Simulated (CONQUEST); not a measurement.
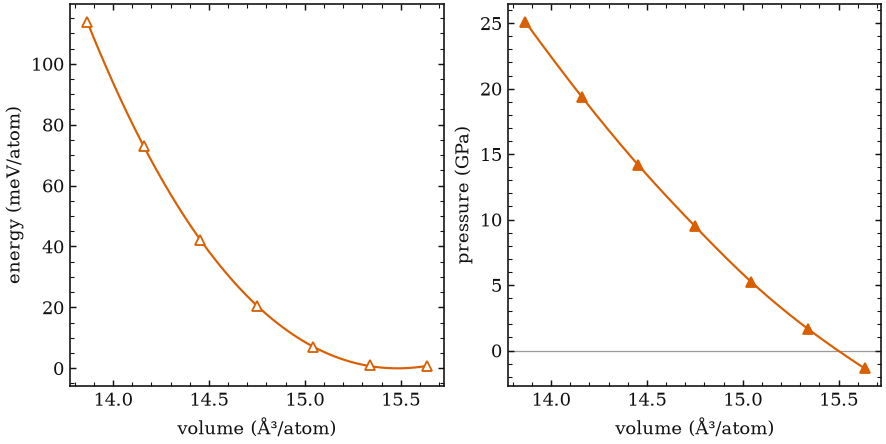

The figure shows the energy and pressure against volume for Pd, space group Fm-3m (No. 225).

Cell as given: a = 2.753 Å, b = 2.753 Å, c = 3.893 Å, α = 90.00°, β = 90.00°, γ = 90.00°; 2 atoms.

Calculation (CONQUEST 1.3): DFT in numerical atomic orbitals with pseudopotentials, no spin polarisation; energies at scaled volumes of the given cell, shape and fractions fixed, counted from the fit's minimum, third-order Birch-Murnaghan fit. Level: PBE.

```tsv
setting	value
k mesh	8×8×6
occupations	Fermi–Dirac
smearing width	0.05 eV
potentials	PseudoDojo NC PBE
program settings	basis DZP, grid points 32,32,40
```

Tabulate the plotted points.

```csv
volume (Å³/atom),energy (meV/atom),pressure (GPa)
13.865,114,25.11
14.160,73,19.38
14.455,42,14.16
14.750,20,9.50
15.045,7,5.23
15.340,1,1.65
15.635,1,-1.36
```

Run time: the PBE equation of state behind this took 10 min of wall time on one thread of Intel Xeon Platinum 8375C (Ice Lake). The host was shared with other jobs.
